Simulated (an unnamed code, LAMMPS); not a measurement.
# Amorphous carbon (207 atoms): cheaper and dearer calculations compared

Aim: see how far forces, energy and pressure of amorphous carbon (207 atoms) move when the settings change, and what each change costs. A setting counts as converged where the r.m.s. difference of forces stays under 1 % of the r.m.s. force.

Calculated with the unnamed code; Kohn-Sham DFT, PBE, PAW (set soft_2), plane waves.

## Step 1: Set-up

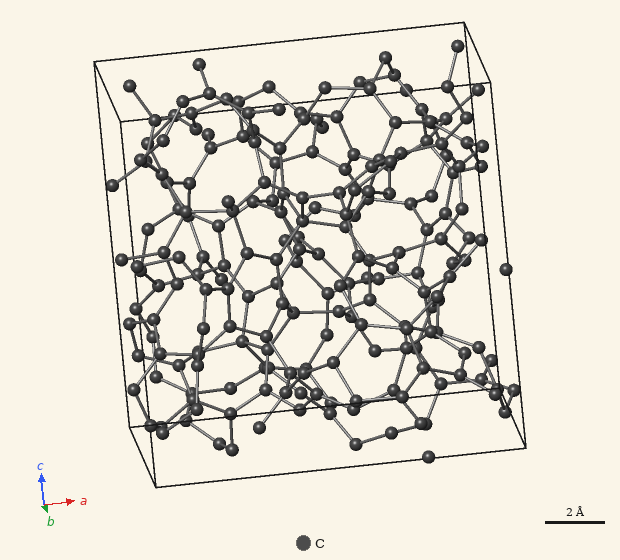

The starting structure, seen from a free direction (carbon dark grey). Bonds to atoms that aren't drawn are left out. Some periodic images of atoms are drawn too.

The cell holds 207 atoms: 207 C. Its edges and angles: a = 12.722 Å, b = 12.722 Å, c = 12.722 Å, α = 90.0°, β = 90.0°, γ = 90.0°. 207 atoms (207 C) placed at random at 2 g/cm³, melted at 6000 K for 10 ps at fixed volume with the Tersoff potential (Tersoff, Phys. Rev. B 39, 5566 (1989)). Quenched from 6000 K to 300 K at 200 K/ps and fixed volume, held 5 ps, then minimised at fixed cell.

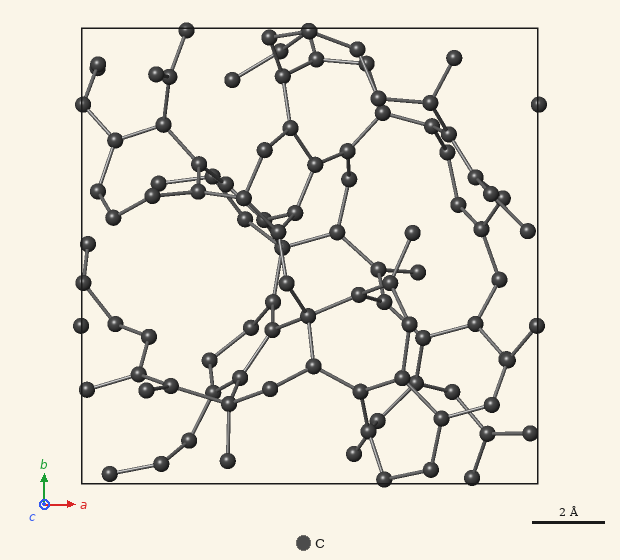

A slice 6 Å thick through the middle of the cell. Bonds to atoms that aren't drawn are left out.

Limits known from the start: The quench rate of 200 K/ps is orders of magnitude faster than experiment, which tends to freeze in extra defects. The network of bonds at the start is that of the classical potential that made the cell, and needn't be the one that DFT or experiment would give. The Brillouin zone is sampled at Γ only, in a cell whose shortest periodic width is 13 Å.

## Step 2: The classical run that made the cell

A classical potential makes the cell.

This step: classical MD, Tersoff potential (Tersoff, Phys. Rev. B 39, 5566 (1989)) (LAMMPS 22 Jul 2025 - Update 4).

in.lmp

```
# melt-quench of C207
units metal
atom_style atomic
boundary p p p
region box block 0 12.7222 0 12.7222 0 12.7222
create_box 1 box
mass 1 12.0110   # C
create_atoms 1 random 207 190010 NULL overlap 1.55 maxtry 2000
pair_style tersoff
pair_coeff * * SiCGe.tersoff C
neigh_modify delay 0 every 1 check yes
thermo_style custom step time temp pe press density
thermo_modify norm yes
timestep 0.0005
thermo 100
min_style cg
minimize 1e-4 1e-4 200 2000
reset_timestep 0
velocity all create 6000 190011 mom yes dist gaussian
fix lim all nve/limit 0.05
fix lan all langevin 6000 6000 0.05 190012 zero yes
thermo 500
run 1000 post no
unfix lim
unfix lan
thermo 3333
fix md all nvt temp 6000 6000 0.05
run 20000 post no
unfix md
thermo 5700
fix md all nvt temp 6000 300 0.05
run 57000 post no
unfix md
thermo 5000
fix md all nvt temp 300 300 0.05
run 10000 post no
unfix md
thermo 100
min_style cg
minimize 0 1e-3 2000 20000
write_dump all custom glass.dump id type xs ys zs modify sort id
```

The run is started by

```
> lmp -in in.lmp -log none -nocite
```

Numbers of over 12 decimals in the logs are rounded to 6 here.

Output:

```text
LAMMPS (22 Jul 2025 - Update 4)
Created orthogonal box = (0 0 0) to (12.7222 12.7222 12.7222)
Created 207 atoms
   Step          Time           Temp          PotEng         Press         Density
         0   0              0             -2.5742882     -472944.41      2.0049886
        56   0.028          0             -5.1525952     -30332.118      2.0049886
Minimization stats:
  Stopping criterion = energy tolerance
  Energy initial, next-to-last, final =
     -2.57428815339045  -5.15228827702427  -5.15259517945768
  Force two-norm initial, final = 136.86042 20.617657
  Iterations, force evaluations = 56 91
   Step          Time           Temp          PotEng         Press         Density
         0   0              6000          -5.1525952      52541.357      2.0049886
       500   0.25           5997.7449     -5.4263866     -39505.527      2.0049886
      1000   0.5            5825.4736     -5.6427349      23116.364      2.0049886
   Step          Time           Temp          PotEng         Press         Density
      1000   0.5            5825.4736     -5.6427349      23116.364      2.0049886
      3333   1.6665         6123.3976     -5.7134795      72575.467      2.0049886
      6666   3.333          6084.8556     -5.7103352     -15217.487      2.0049886
      9999   4.9995         5944.5616     -5.7943733     -21945.835      2.0049886
     13332   6.666          5958.1917     -5.6193962     -30692.353      2.0049886
     16665   8.3325         6204.1046     -5.8351169      4265.2963      2.0049886
     19998   9.999          6018.0552     -5.815387      -14608.382      2.0049886
[... 1 line left out ...]
   Step          Time           Temp          PotEng         Press         Density
[... 12 lines left out ...]
   Step          Time           Temp          PotEng         Press         Density
[... 4 lines left out ...]
   Step          Time           Temp          PotEng         Press         Density
     88000   44             300.75462     -6.87491       -102772.35      2.0049886
     88100   44.05          300.75462     -6.9186821     -110181.57      2.0049886
     88200   44.1           300.75462     -6.918786      -110854.54      2.0049886
     88207   44.1035        300.75462     -6.9187861     -110853.3       2.0049886
Minimization stats:
  Stopping criterion = linesearch alpha is zero
  Energy initial, next-to-last, final =
     -6.87491000626465  -6.91878606616019  -6.91878606616019
  Force two-norm initial, final = 33.930622 0.014341526
  Iterations, force evaluations = 207 1250
```

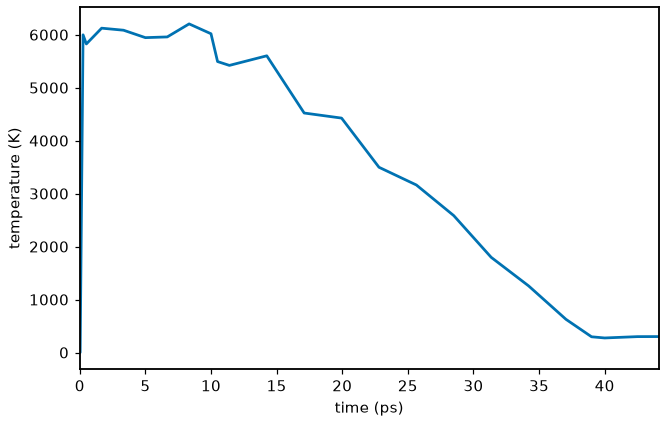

Temperature against time.

## Step 3: Plane-wave single point

The first run fixes the reference, at a cutoff of 420 eV.

input.yaml

```yaml
crystal:
  lattice:
    - [12.7222, 0.0, 0.0]
    - [0.0, 12.7222, 0.0]
    - [0.0, 0.0, 12.7222]
  atoms:
    - { symbol: C, position: [0.23524, 0.09502, 0.36744] }
    - { symbol: C, position: [0.62445, 0.92175, 0.4928] }
    - { symbol: C, position: [0.65841, 0.73897, 0.03524] }
    - { symbol: C, position: [0.01331, 0.52612, 0.28128] }
    - { symbol: C, position: [0.88979, 0.11004, 0.33482] }
    - { symbol: C, position: [0.73252, 0.22093, 0.39289] }
    - { symbol: C, position: [0.66338, 0.39894, 0.45122] }
    - { symbol: C, position: [0.97625, 0.0961, 0.75709] }
    - { symbol: C, position: [0.76432, 0.83588, 0.66664] }
    - { symbol: C, position: [0.54007, 0.9755, 0.92286] }
    - { symbol: C, position: [0.93424, 0.27107, 0.65772] }
    - { symbol: C, position: [0.58286, 0.73009, 0.45045] }
    - { symbol: C, position: [0.10922, 0.79564, 0.13794] }
    - { symbol: C, position: [0.37083, 0.34251, 0.26528] }
    - { symbol: C, position: [0.34713, 0.23266, 0.4769] }
    - { symbol: C, position: [0.76562, 0.03097, 0.64988] }
    - { symbol: C, position: [0.61212, 0.02104, 0.00972] }
    - { symbol: C, position: [0.69429, 0.40508, 0.09362] }
    - { symbol: C, position: [0.50841, 0.5584, 0.89698] }
    - { symbol: C, position: [0.6714, 0.63481, 0.97561] }
    - { symbol: C, position: [0.03719, 0.36921, 0.06139] }
    - { symbol: C, position: [0.12455, 0.24039, 0.50474] }
    - { symbol: C, position: [0.89914, 0.17334, 0.70739] }
    - { symbol: C, position: [0.76502, 0.04382, 0.19491] }
    - { symbol: C, position: [0.86651, 0.93642, 0.8039] }
    - { symbol: C, position: [0.14798, 0.52637, 0.14614] }
    - { symbol: C, position: [0.39027, 0.31542, 0.82178] }
    - { symbol: C, position: [0.12544, 0.70378, 0.77199] }
    - { symbol: C, position: [0.72818, 0.62816, 0.74244] }
    - { symbol: C, position: [0.49411, 0.93856, 0.16774] }
    - { symbol: C, position: [0.95222, 0.44985, 0.75007] }
    - { symbol: C, position: [0.74897, 0.80266, 0.06058] }
    [... 169 atom lines left out ...]
    - { symbol: C, position: [0.23638, 0.91223, 0.92517] }
    - { symbol: C, position: [0.08532, 0.29774, 0.24109] }
    - { symbol: C, position: [0.45271, 0.40324, 0.78101] }
    - { symbol: C, position: [0.32995, 0.88612, 0.27337] }
    - { symbol: C, position: [0.15464, 0.63166, 0.68465] }
    - { symbol: C, position: [0.24244, 0.57162, 0.10534] }
kpoints:
  mp_grid: { grid: [1, 1, 1] }
hamiltonian:
  xc: pbe
scf:
  occupations: { method: gaussian, width: 0.05 }
output:
  forces: true
  stress: true
  populations: intrinsic
  dos:
    method: { smearing: { sigma: 0.08 } }
    de: 0.1
    projected: { site_lists: { C: [C] } }
  eigenvalues: true
  write_density: true
  write_potential: true
  volumetric_format: npy
  elf: true
```

The run is started by

```
> dft run input.yaml --threads 4 --pin off --max-ram 8192MiB --backend cpu --events-out ev --progress --plain --runs-dir out
```

Output:

```text
Engine: dft, aarch64-unknown-linux-gnu
Pseudopotentials: kind: paw
Pseudopotential: C, paw, valence charge 4, recommended cutoff 420 eV (normal), C.paw
[... 5 lines on functional and potentials left out ...]
Crystal: 207 atoms, lattice volume = 2059.144 Å³
Basis set: ecut = 420 eV, 40243 PW (Γ), exchange–correlation on 180×180×180 points (8 copies of the dense FFT grid, shifted against one another)
Bands: 621, of which v1, the nominal top of the filled ones, is band 414 counted from 1 (413 counted from 0)
Symmetry: 1 space group operations
Space group: P1 (ITA 1), of the structure as read, at distance tolerance 1.3e-4 Å
k-points: 1
[... 3 lines on functional and potentials left out ...]
Initial density: superposition of atomic densities (neutral atoms: chi_scale 0, normalization atom), corrected by the library's trained network
Initial wavefunctions: pseudopotential atomic-orbital guess
Functional: x = pbe(κ = 0.804, μ = 0.219515), c = pbe(β = 0.066725)
SCF iter   1: F=—  HF=-51719.482473 eV  |F-HF|=—  |Δ(HF+E_count)|=         —  Δρ=1.69e-2  dr2=1.36e1  ethr=1.77e-3  ⟨swp⟩=5.0  Hψ=2498  notcnv=0  defer=152
preconditioner: auto → LDOS  [metal: Δε(μ)=0.015 eV  Ē_g=13.209 eV  σ=0.050 eV  W_gap=0.17  n_scr=460 (ndim 8)  ℏωp=23.5 eV  f_vac=0.077  D(μ)=96.39/eV (n_scr^D=846)  β→1.0]
SCF iter   2: F=—  HF=-51718.590403 eV  |F-HF|=—  |Δ(HF+E_count)|=   8.92e-1  Δρ=1.05e-2  dr2=4.07e0  ethr=1.64e-3  ⟨swp⟩=2.0  Hψ=726  notcnv=0  defer=191
SCF iter   3: F=—  HF=-51718.372951 eV  |F-HF|=—  |Δ(HF+E_count)|=   2.17e-1  Δρ=4.38e-3  dr2=9.03e-1  ethr=4.92e-4  ⟨swp⟩=3.0  Hψ=528  notcnv=0  defer=191
SCF iter   4: F=—  HF=-51718.333258 eV  |F-HF|=—  |Δ(HF+E_count)|=   3.97e-2  Δρ=2.00e-3  dr2=1.93e-1  ethr=1.09e-4  ⟨swp⟩=2.0  Hψ=574  notcnv=0  defer=191
SCF iter   5: F=—  HF=-51718.321664 eV  |F-HF|=—  |Δ(HF+E_count)|=   1.16e-2  Δρ=1.19e-3  dr2=5.95e-2  ethr=2.33e-5  ⟨swp⟩=2.0  Hψ=687  notcnv=0  defer=191
SCF iter   6: F=—  HF=-51718.318793 eV  |F-HF|=—  |Δ(HF+E_count)|=   2.87e-3  Δρ=6.80e-4  dr2=1.99e-2  ethr=7.18e-6  ⟨swp⟩=2.0  Hψ=757  notcnv=0  defer=191
SCF iter   7: F=—  HF=-51718.317860 eV  |F-HF|=—  |Δ(HF+E_count)|=   9.33e-4  Δρ=3.67e-4  dr2=6.34e-3  ethr=2.40e-6  ⟨swp⟩=2.0  Hψ=758  notcnv=0  defer=191
SCF iter   8: F=—  HF=-51718.317648 eV  |F-HF|=—  |Δ(HF+E_count)|=   2.12e-4  Δρ=2.20e-4  dr2=2.29e-3  ethr=7.65e-7  ⟨swp⟩=2.0  Hψ=758  notcnv=0  defer=191
SCF iter   9: F=—  HF=-51718.317487 eV  |F-HF|=—  |Δ(HF+E_count)|=   1.61e-4  Δρ=1.32e-4  dr2=7.25e-4  ethr=2.76e-7  ⟨swp⟩=2.0  Hψ=513  notcnv=0  defer=191
SCF iter  10: F=—  HF=-51718.317461 eV  |F-HF|=—  |Δ(HF+E_count)|=   2.58e-5  Δρ=7.72e-5  dr2=2.54e-4  ethr=8.76e-8  ⟨swp⟩=1.0  Hψ=715  notcnv=0  defer=191
SCF iter  11: F=—  HF=-51718.317457 eV  |F-HF|=—  |Δ(HF+E_count)|=   4.20e-6  Δρ=3.62e-5  dr2=5.75e-5  ethr=3.06e-8  ⟨swp⟩=2.0  Hψ=561  notcnv=0  defer=191
SCF iter  12: F=—  HF=-51718.317432 eV  |F-HF|=—  |Δ(HF+E_count)|=   2.57e-5  Δρ=2.20e-5  dr2=2.01e-5  ethr=6.95e-9  ⟨swp⟩=2.0  Hψ=742  notcnv=0  defer=191
SCF iter  13: F=—  HF=-51718.317431 eV  |F-HF|=—  |Δ(HF+E_count)|=   9.76e-7  Δρ=1.00e-5  dr2=4.09e-6  ethr=2.43e-9  ⟨swp⟩=2.0  Hψ=760  notcnv=0  defer=191
SCF iter  14: F=—  HF=-51718.317430 eV  |F-HF|=—  |Δ(HF+E_count)|=   1.47e-7  Δρ=7.92e-6  dr2=2.62e-6  ethr=4.93e-10  ⟨swp⟩=2.0  Hψ=520  notcnv=0  defer=191
SCF iter  15: F=—  HF=-51718.317430 eV  |F-HF|=—  |Δ(HF+E_count)|=   1.12e-7  Δρ=4.24e-6  dr2=7.45e-7  ethr=3.17e-10  ⟨swp⟩=2.0  Hψ=481  notcnv=0  defer=191
SCF iter  16: F=—  HF=-51718.317430 eV  |F-HF|=—  |Δ(HF+E_count)|=   4.02e-8  Δρ=2.55e-6  dr2=2.56e-7  ethr=8.99e-11  ⟨swp⟩=2.0  Hψ=505  notcnv=0  defer=191
SCF iter  17: F=-51718.317430 eV  HF=-51718.317430 eV  |F-HF|=6.08e-8  |Δ(HF+E_count)|=   1.24e-8  Δρ=1.39e-6  dr2=7.45e-8  ethr=1.21e-11  ⟨swp⟩=27.0  Hψ=5497  notcnv=0
SCF 1 converged in 17 iterations: F = -51718.317430 eV  dr2 = 7.45e-8
  greatest PAW one-centre occupation: 0.685 electrons in one spin orbital (limit 2), on the C atom at site 75 (counted from 0), in its partial waves of l = 0
SCF converged after 17 iterations
Free energy (F): -51718.317430 eV
Harris-Foulkes:  -51718.317430 eV  (|F-HF|=6.08e-8)
Internal energy: -51718.166271 eV  (E = F + TS)
E sigma→0 (E₀):  -51718.241851 eV
Entropy (-TS):   -0.151159 eV (-0.730 meV/atom)
Fermi energy:    5.524996 eV
--- Per-component energies (eV) ---
  E_band       = -2219.264420
  E_kinetic    = 17962.263103
  E_local      = -34138.417204  (includes V_loc(G=0)·N_el)
  E_nonlocal   = 5507.625119
  E_hartree    = 10854.623016
  E_xc         = -9684.084397
  E_vxc        = -11975.384860  (∫ρ·V_xc dr)
  E_paw        = -20464.398382  (= ΣΔE_a)
  E_vpaw       = -1284.600218  (= ΣTr[D̂ρ^β])
  E_aug_tail   = 0.001417  (compensation charges beyond the density's cutoff)
  E_ewald      = -21755.778943
  E_smearing   = -0.151159  (= −TS)
  E_closure    = -0.000000  (closes the sum)
  Σ components = -51718.317430   (vs F -51718.317430, Δ=0.00e0)
--- Forces (eV/Å), atoms counted from 1 ---
  atom   1  C     -0.13744849     1.40911680    -0.96786968
  atom   2  C      1.51623802    -2.39739082     0.59843161
  atom   3  C     -1.35964955    -3.19075450    -2.21713437
  atom   4  C     -1.82799674     0.15817505    -1.40581778
  atom   5  C      0.00034498    -2.88005664     0.12721463
  atom   6  C     -1.66739669     0.11334752     2.79026981
  atom   7  C     -0.88375756     2.34039826    -2.07869708
  atom   8  C      0.87154842     2.22702331    -1.03878253
  atom   9  C     -1.61255253    -0.50758161    -0.60133783
  atom  10  C     -0.47005654    -1.12305527    -0.43334047
  atom  11  C      0.45446357     0.13449146     0.19404681
  atom  12  C     -0.77563955    -1.01603819    -1.57782817
  atom  13  C      0.70515459     0.18126073    -1.24502640
  atom  14  C      0.23737256    -0.41799983     0.03345950
[...]
atom 206  C      0.36643100     1.52468454     0.74081652
  atom 207  C      0.65681544     0.06412302     0.77757158
  max |Σ_I F_I| component: 7.88e-5 eV/Å
--- Stress (GPa, compression-positive) ---
      -19.360730       2.502243      -1.135545
        2.502243     -24.822179       1.400805
       -1.135544       1.400805     -21.181648
  P = ⅓ Tr σ = -21.7882 GPa (-217.882 kbar)
--- Band table (eV) ---
  k-point 0: bands = ["-13.4956", "-13.1203", "-12.8944", "-12.8344", [... 605 levels ...], "14.3773", "14.4183", "14.4679", "14.4812", "14.5058", "14.5291", "14.5707", "14.6004", "14.6124", "14.6289", "14.6367", "14.6628"]
--- intrinsic populations: 207 sites ---
  site symbol       q [e]
     0      C      4.0269
     1      C      3.9853
     2      C      3.9638
[...]
206      C      3.9704
  spilling = 0.000000 (of n_electrons = 828.000000)
```

Wall time 85 s (4 threads of Arm Neoverse V2, shared host); peak memory 3.3 GiB; 5.4 min of CPU time.

In the SCF lines HF is the Harris–Foulkes energy and dr2 the Hartree energy of the density residual, in eV; the loop may stop once dr2 is under the threshold and the program's other checks hold. Hψ counts applications of the Hamiltonian.

Numbers from this run:

| Property | Result |
| --- | --- |
| free energy | -51718.3174 eV |
| free energy per atom | -249.8469 eV/atom |
| SCF cycles | 17 |
| pressure | -21.79 GPa |
| r.m.s. force component | 1.46 eV/Å |
| longest force | 5.547 eV/Å |
| Fermi energy | 5.525 eV |
| levels partly filled by over 2 per cent | 7 |

The r.m.s. force component of 1.5 eV/Å and the pressure of -22 GPa set the scale for the differences below.

## Step 4: Functional r2SCAN (500 eV)

The meta-GGA r2SCAN uses the kinetic energy density as well as the density and its gradient. Besides, the cutoff goes from 420 to 500 eV.

This step: Kohn-Sham DFT, r2SCAN, PAW (set soft_2), plane waves (unnamed code).

input.yaml, the sections that differ from step 3:

```yaml
hamiltonian:
  xc: r2scan
output:
  forces: true
  stress: true
  populations: true
  dos:
    method: { smearing: { sigma: 0.08 } }
    de: 0.1
    projected: { site_lists: { C: [C] } }
  eigenvalues: true
# crystal, kpoints, scf: as in step 3
```

Output:

```text
[...]
Crystal: 207 atoms, lattice volume = 2059.144 Å³
Basis set: ecut = 500 eV, 52299 PW (Γ), exchange–correlation on 384×384×384 points (64 copies of the dense FFT grid, shifted against one another)
Bands: 621, of which v1, the nominal top of the filled ones, is band 414 counted from 1 (413 counted from 0)
Symmetry: 1 space group operations
[...]
k-points: 1
[...]
SCF iter   1: F=—  HF=-51851.858082 eV  |F-HF|=—  |Δ(HF+E_count)|=         —  Δρ=1.76e-2  dr2=1.24e1  dr2_τ=2.55e1  ethr=1.77e-3  ⟨swp⟩=5.0  Hψ=2503  notcnv=0  defer=159
[...]
SCF iter  16: F=—  HF=-51853.912203 eV  |F-HF|=—  |Δ(HF+E_count)|=   1.73e-8  Δρ=2.08e-6  dr2=1.63e-7  dr2_τ=3.06e-9  ethr=4.95e-11  ⟨swp⟩=2.0  Hψ=504  notcnv=0  defer=191
SCF iter  17: F=-51853.912203 eV  HF=-51853.912203 eV  |F-HF|=5.90e-8  |Δ(HF+E_count)|=   8.17e-9  Δρ=1.33e-6  dr2=7.31e-8  dr2_τ=1.38e-9  ethr=1.21e-11  ⟨swp⟩=21.0  Hψ=4078  notcnv=0
SCF 1 converged in 17 iterations: F = -51853.912203 eV  dr2 = 7.31e-8
[...]
SCF converged after 17 iterations
Free energy (F): -51853.912203 eV
[...]
Internal energy: -51853.772051 eV  (E = F + TS)
E sigma→0 (E₀):  -51853.842127 eV
Entropy (-TS):   -0.140152 eV (-0.677 meV/atom)
Fermi energy:    5.458003 eV
[...]
Σ components = -51853.912203   (vs F -51853.912203, Δ=0.00e0)
--- Forces (eV/Å), atoms counted from 1 ---
  atom   1  C     -0.14518955     1.48052001    -0.98105358
  atom   2  C      1.53342230    -2.66855239     0.48481115
  atom   3  C     -1.34381207    -3.25967521    -2.37667896
  atom   4  C     -1.91770336     0.16686868    -1.51727238
[...]
atom 207  C      0.71074126     0.11907192     0.78465919
  max |Σ_I F_I| component: 1.47e-4 eV/Å
--- Stress (GPa, compression-positive) ---
      -22.504404       2.550300      -1.180882
        2.550300     -28.139097       1.405863
       -1.180882       1.405862     -24.508236
  P = ⅓ Tr σ = -25.0506 GPa (-250.506 kbar)
--- Band table (eV) ---
[...]
--- Löwdin populations: 207 sites ---
  site symbol       q [e]
     0      C      3.9999
     1      C      3.9546
     2      C      3.9239
[...]
206      C      3.9344
  spilling = 0.008582 (of n_electrons = 828.000000)
```

Wall time 3.3 min (4 threads); peak memory 6.2 GiB; 13 min of CPU time.

Forces differ from the reference by 84 meV/Å r.m.s., 5.8 % of their size; the pressure by -3.3 GPa. It took 3.3 min and 17 cycles; the reference's time can't be set against it, since the two runs asked for unlike analyses.

(Part 1 of 3 ends here.)

[Logs are printed without paths, hosts, clocks, repeated set-up lines and the standing remarks that a program may print on its own settings, such as how far it seeks lower states.]

[Hosts, paths, dates, database ids (printed as entryN), source tags and the programs' standing remarks are cut or masked in the printed files.]
